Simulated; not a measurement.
# HfMo: single points about a listed cell

How do energy, forces, pressure and gap of HfMo change under further strains and shifts, swapped elements, distortions that keep the symmetry? Each case is one self-consistent run.

Method: DFT PBE, scalar-relativistic, plane waves, PAW.

### Step 1. Starting point

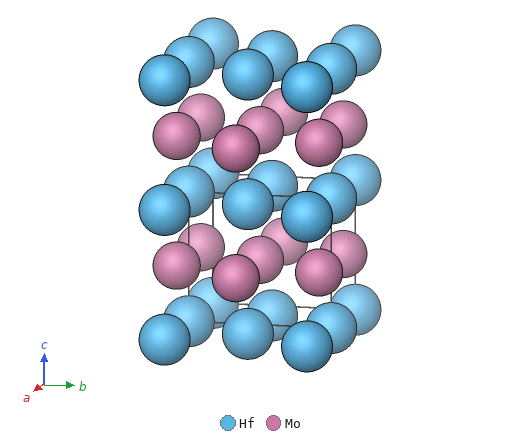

The starting structure, seen slightly off an axis (hafnium blue, molybdenum pink). 2×1×2 cells are drawn. Atoms on the faces are drawn again on the opposite ones. The cell drawn here is the conventional one.

As a file:

```xyz
2
Lattice="1.6712 -2.4725 0.0000 1.6712 2.4725 0.0000 0.0000 0.0000 4.4470" Properties=species:S:1:pos:R:3 pbc="T T T"
Hf    1.6712   -2.4725    4.4470
Mo    1.6712    0.0000    2.2235
```

The structure comes from the Materials Project (structure only).

### Step 2. A change within a subgroup

The change: strain xx, yy, zz, yz, xz, xy = -2.4, +0.6, -2.4, -0.6, +0.0, +0.0 %; atoms moved by 0.03 Å root mean square, at most 0.03 Å.

input.yaml

```yaml
crystal:
  lattice:
    - [1.630626679, -2.4871287293, 0.0153787447]
    - [1.630626679, 2.4871287293, -0.0153787447]
    - [0.0, -0.0276604084, 4.3408608474]
  atoms:
    - { symbol: Hf, position: [0.0007191412, -0.0007191412, 0.0066985419] }
    - { symbol: Mo, position: [0.4992808588, 0.5007191412, 0.4933014581] }
basis:
  ecutwfc: 420
kpoints:
  mp_grid: { grid: [14, 14, 8] }
hamiltonian:
  xc: pbe
scf:
  occupations: { method: gaussian, width: 0.1 }
output:
  forces: true
  stress: true
  eigenvalues: true
```

The run is started by

```sh
dft run input.yaml --threads 1 --pin off --max-ram 1331MiB --backend cpu --events-out ev --progress --plain --runs-dir out
```

The log of the run, cut to the lines that bear on the results:

```text
Warning: RAYON_NUM_THREADS=1 ignored (pool sized by the plan → 1); use --threads N
[...]
Pseudopotentials: kind: paw
Pseudopotential: Hf, paw, valence charge 26, recommended cutoff 420 eV (normal), Hf.paw
Pseudopotential: Mo, paw, valence charge 14, recommended cutoff 420 eV (normal), Mo.paw
Functional definition: PBE
[...]
Crystal: 2 atoms, lattice volume = 35.208 Å³
Basis set: ecut = 420 eV, 683 PW (Γ), exchange–correlation on 40×40×60 points (8 copies of the dense FFT grid, shifted against one another)
Bands: 24, of which v1, the nominal top of the filled ones, is band 20 counted from 1 (19 counted from 0)
Symmetry: 2 space group operations
Space group: Cm (ITA 8), of the structure as read, at distance tolerance 3.3e-5 Å
k-points: 429 of 1568 (time reversal used)
[...]
SCF iter   1: F=—  HF=-20677.120607 eV  |F-HF|=—  |Δ(HF+E_count)|=         —  Δρ=5.83e-3  dr2=1.59e-2  ethr=1.77e-3  ⟨swp⟩=5.3  Hψ=38466  notcnv=0
[...]
SCF iter   7: F=-20677.119211 eV  HF=-20677.119211 eV  |F-HF|=1.18e-8  |Δ(HF+E_count)|=   1.18e-7  Δρ=4.00e-6  dr2=7.62e-9  ethr=2.50e-10  ⟨swp⟩=5.3  Hψ=43290  notcnv=0
[...]
SCF converged after 7 iterations
Free energy (F): -20677.119211 eV
[...]
E sigma→0 (E₀):  -20677.114617 eV
Entropy (-TS):   -0.009187 eV (-4.593 meV/atom)
Fermi energy:    21.565921 eV
[...]
--- Forces (eV/Å), atoms counted from 1 ---
  atom   1  Hf     0.00000000     0.01103624    -0.52090279
  atom   2  Mo     0.00000000    -0.01103455     0.52097283
[...]
--- Stress (GPa, compression-positive) ---
        9.999734       0.000000       0.000000
        0.000000       3.862455       0.718328
        0.000000       0.718327      11.409741
  P = ⅓ Tr σ = 8.4240 GPa (84.240 kbar)
--- Band table (eV; the first three rows and the last of 429) ---
  k-point 0: bands = ["-39.4647", "-38.6441", "-12.9299", "-12.5802", "-12.4722", "-8.0490", "-7.8332", "-7.7021", "10.5600", "10.6228", "10.6351", "10.6528", "10.6724", "10.6823", "10.6866", "14.5817", "17.4462", "19.9969", "20.8878", "21.3115", "23.4535", "23.4711", "24.1772", "24.7825"]
[...]
```

Run time: 58 s. Hardware: 1 thread of an x86-64 CPU, shared host; peak memory 0.63 GiB.

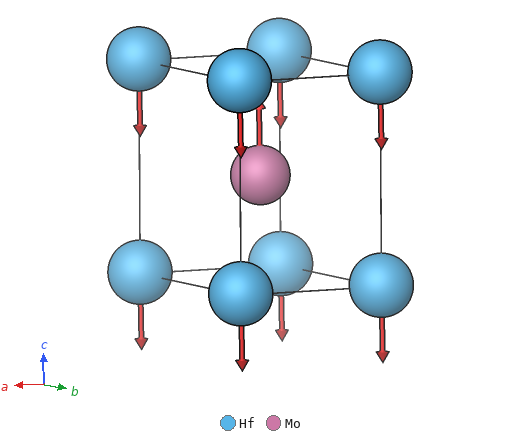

The distorted cell with the forces as red arrows; the longest stands for 0.52 eV/Å.

### Step 3. Substitution of an element, cell strained: Hf → Au, first probe

What differs from the listed cell: Au takes all sites of Hf, and lengths are scaled by 0.929 as a first guess of the size; strain xx, yy, zz, yz, xz, xy = -3.1, -3.3, +2.8, +0.0, +0.0, +0.0 %.

input.yaml

```yaml
crystal:
  lattice:
    - [1.5042793462, -2.2202053854, 0.0]
    - [1.5042793462, 2.2202053854, 0.0]
    - [0.0, 0.0, 4.245924786]
  atoms:
    - { symbol: Au, position: [0.0, 0.0, 0.0] }
    - { symbol: Mo, position: [0.5, 0.5, 0.5] }
basis:
  ecutwfc: 420
kpoints:
  mp_grid: { grid: [8, 8, 4] }
hamiltonian:
  xc: pbe
scf:
  occupations: { method: gaussian, width: 0.1 }
output:
  forces: true
  stress: true
  eigenvalues: true
```

The run is started by

```sh
dft run input.yaml --threads 1 --pin off --max-ram 1331MiB --backend cpu --events-out ev --progress --plain --runs-dir out
```

The log of the run, cut to the lines that bear on the results:

```text
[...]
SCF converged after 6 iterations
Free energy (F): -18103.560018 eV
[...]
E sigma→0 (E₀):  -18103.556039 eV
Entropy (-TS):   -0.007959 eV (-3.979 meV/atom)
Fermi energy:    25.141062 eV
[...]
--- Forces (eV/Å), atoms counted from 1 ---
  atom   1  Au     0.00000000     0.00000000     0.00000000
  atom   2  Mo     0.00000000     0.00000000     0.00000000
[...]
--- Stress (GPa, compression-positive) ---
       62.411883       0.000000       0.000000
        0.000000      20.083544       0.000000
        0.000000       0.000000      78.931768
  P = ⅓ Tr σ = 53.8091 GPa (538.091 kbar)
--- Band table (eV; the first three rows and the last of 63) ---
  k-point 0: bands = ["-81.6496", "-36.0077", "-33.2022", "-32.9771", "-32.9023", "-10.2483", "-9.4935", "-9.2890", "14.3989", "17.1661", "18.0454", "19.6020", "19.9027", "21.2138", "22.7555", "23.0313", "25.3697", "26.2825", "27.1710", "28.2627", "34.8269"]
[...]
```

It took 5.4 s on 1 thread of an x86-64 CPU, shared host; peak memory 0.34 GiB.

### Step 4. Substitution of an element, cell strained: Hf → Au

input.yaml: that of step 3 with these lines changed.

```diff
@@ -11,3 +11,3 @@
 kpoints:
-  mp_grid: { grid: [8, 8, 4] }
+  mp_grid: { grid: [16, 16, 10] }
 hamiltonian:
@@ -20 +20,6 @@
   eigenvalues: true
+  populations: true
+  write_density: true
+  write_potential: true
+  elf: true
+  volumetric_format: npy
```

The run is started by

```sh
dft run input.yaml --threads 1 --pin off --max-ram 1331MiB --backend cpu --events-out ev --progress --plain --runs-dir out
```

The log of the run, cut to the lines that bear on the results:

```text
Warning: RAYON_NUM_THREADS=1 ignored (pool sized by the plan → 1); use --threads N
[...]
Pseudopotentials: kind: paw
Pseudopotential: Au, paw, valence charge 19, recommended cutoff 420 eV (normal), Au.paw
Pseudopotential: Mo, paw, valence charge 14, recommended cutoff 420 eV (normal), Mo.paw
Functional definition: PBE
[...]
Crystal: 2 atoms, lattice volume = 28.361 Å³
Basis set: ecut = 420 eV, 557 PW (Γ), exchange–correlation on 36×36×60 points (8 copies of the dense FFT grid, shifted against one another)
Bands: 21, of which v1, the nominal top of the filled ones, is band 17 counted from 1 (16 counted from 0)
Symmetry: 8 space group operations
Space group: Cmmm (ITA 65), of the structure as read, at distance tolerance 3.0e-5 Å
k-points: 438 of 2560
[...]
SCF iter   1: F=—  HF=-18103.592471 eV  |F-HF|=—  |Δ(HF+E_count)|=         —  Δρ=1.30e-2  dr2=9.53e-2  ethr=1.77e-3  ⟨swp⟩=4.6  Hψ=35760  notcnv=0
[...]
SCF iter   6: F=-18103.571027 eV  HF=-18103.571027 eV  |F-HF|=1.48e-9  |Δ(HF+E_count)|=   5.96e-7  Δρ=2.06e-5  dr2=5.06e-8  ethr=3.03e-10  ⟨swp⟩=7.2  Hψ=59614  notcnv=0
[...]
SCF converged after 6 iterations
Free energy (F): -18103.571027 eV
[...]
E sigma→0 (E₀):  -18103.567278 eV
Entropy (-TS):   -0.007498 eV (-3.749 meV/atom)
Fermi energy:    25.177220 eV
[...]
--- Forces (eV/Å), atoms counted from 1 ---
  atom   1  Au     0.00000000     0.00000000     0.00000000
  atom   2  Mo     0.00000000     0.00000000     0.00000000
[...]
--- Stress (GPa, compression-positive) ---
       63.570650       0.000000       0.000000
        0.000000      18.069712       0.000000
        0.000000       0.000000      79.245805
  P = ⅓ Tr σ = 53.6287 GPa (536.287 kbar)
--- Band table (eV; the first three rows and the last of 438) ---
[... band rows left out ...]
[...]
--- Löwdin populations: 2 sites ---
  site symbol       q [e]
     0     Au     18.4455
     1     Mo     14.2637
  spilling = 0.008812 (of n_electrons = 33.000000)
```

Run time: 35 s. Hardware: 1 thread of an x86-64 CPU, shared host; peak memory 0.49 GiB.

Per atom:

| atom | Löwdin electrons |
| --- | --- |
| Au1 | 18.45 |
| Mo2 | 14.26 |

The Löwdin counts miss 0.29 of the 33 electrons, which the atomic orbitals do not span, so they are no charges.

The maps below are laid out on this run's own conventional cell (a, b, c = 3.009, 4.440, 4.246 Å).

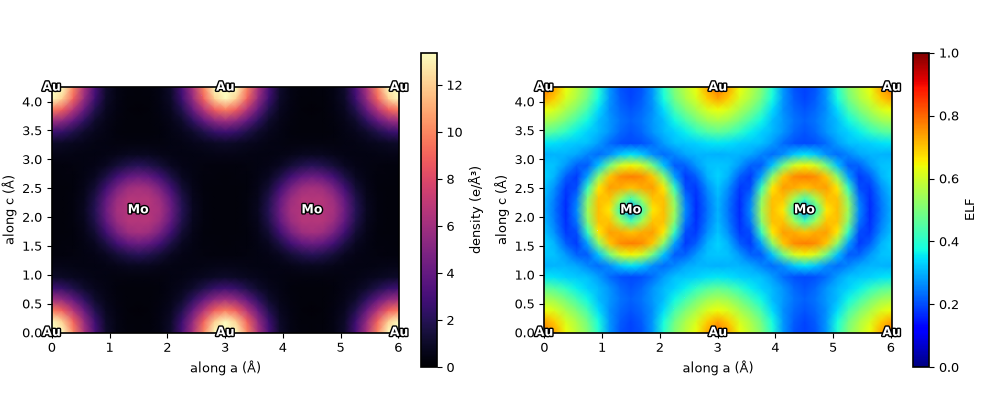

Density (left) and ELF (right) in a lattice plane of the grid's cell (edges 3.01 and 4.25 Å, at 0.000 of the third edge), which holds Au and Mo. Only atoms in the plane are labelled; the density scale stops at 13.37 e/Å³. Both are smooth fields of the valence electrons: close to the nuclei they are not physical.

### Step 5. Changing settings: mixing.algorithm broyden, mixing.beta 0.3

input.yaml: that of step 4 with these lines changed.

```diff
@@ -16,10 +16,6 @@
   occupations: { method: gaussian, width: 0.1 }
+  mixing: { algorithm: broyden, beta: 0.3 }
 output:
   forces: true
+  eigenvalues: true
   stress: true
-  eigenvalues: true
-  populations: true
-  write_density: true
-  write_potential: true
-  elf: true
-  volumetric_format: npy
```

The run is started by

```sh
dft run input.yaml --threads 1 --pin off --max-ram 1331MiB --backend cpu --events-out ev --progress --plain --runs-dir out
```

The log of the run, cut to the lines that bear on the results:

```text
Warning: RAYON_NUM_THREADS=1 ignored (pool sized by the plan → 1); use --threads N
[...]
Pseudopotentials: kind: paw
Pseudopotential: Au, paw, valence charge 19, recommended cutoff 420 eV (normal), Au.paw
Pseudopotential: Mo, paw, valence charge 14, recommended cutoff 420 eV (normal), Mo.paw
Functional definition: PBE
[...]
Crystal: 2 atoms, lattice volume = 28.361 Å³
Basis set: ecut = 420 eV, 557 PW (Γ), exchange–correlation on 36×36×60 points (8 copies of the dense FFT grid, shifted against one another)
Bands: 21, of which v1, the nominal top of the filled ones, is band 17 counted from 1 (16 counted from 0)
Symmetry: 8 space group operations
Space group: Cmmm (ITA 65), of the structure as read, at distance tolerance 3.0e-5 Å
k-points: 438 of 2560
[...]
SCF iter   1: F=—  HF=-18103.592473 eV  |F-HF|=—  |Δ(HF+E_count)|=         —  Δρ=1.30e-2  dr2=9.53e-2  ethr=1.77e-3  ⟨swp⟩=4.6  Hψ=35760  notcnv=0
[...]
SCF iter   8: F=-18103.571027 eV  HF=-18103.571027 eV  |F-HF|=2.36e-9  |Δ(HF+E_count)|=   1.64e-7  Δρ=6.93e-6  dr2=5.28e-9  ethr=1.86e-10  ⟨swp⟩=4.0  Hψ=29742  notcnv=0
[...]
SCF converged after 8 iterations
Stability not checked: this state was not tested for a lower state beside it, because the mixer in use, unlike msr1, does not test its closes by its own steps (another_mixer; see scf.mixing.algorithm and scf.lower_state_search)
Free energy (F): -18103.571027 eV
[...]
E sigma→0 (E₀):  -18103.567278 eV
Entropy (-TS):   -0.007498 eV (-3.749 meV/atom)
Fermi energy:    25.177180 eV
[...]
--- Forces (eV/Å), atoms counted from 1 ---
  atom   1  Au    -0.00000000     0.00000000     0.00000000
  atom   2  Mo     0.00000000     0.00000000     0.00000000
[...]
--- Stress (GPa, compression-positive) ---
       63.569794       0.000000       0.000000
        0.000000      18.068472       0.000000
        0.000000       0.000000      79.244871
  P = ⅓ Tr σ = 53.6277 GPa (536.277 kbar)
--- Band table (eV; the first three rows and the last of 438) ---
[... band rows left out ...]
[...]
```

Run time: 31 s. Hardware: 1 thread of an x86-64 CPU, shared host; peak memory 0.5 GiB.

| run | ending | energy change | pressure (GPa) | gap (eV) | force (eV/Å) | cycles | time |
| --- | --- | --- | --- | --- | --- | --- | --- |
| step 4 | converged | 0 | 53.6 | 0.00 | 0.00 | 6 | 35 s |
| variant | converged | 0.0 meV/atom | 53.6 | 0.00 | 0.00 | 8 | 31 s |

The changed mixing doesn't alter the result here (within 0.5 meV/atom).

(Continued in part 2 of 2.)
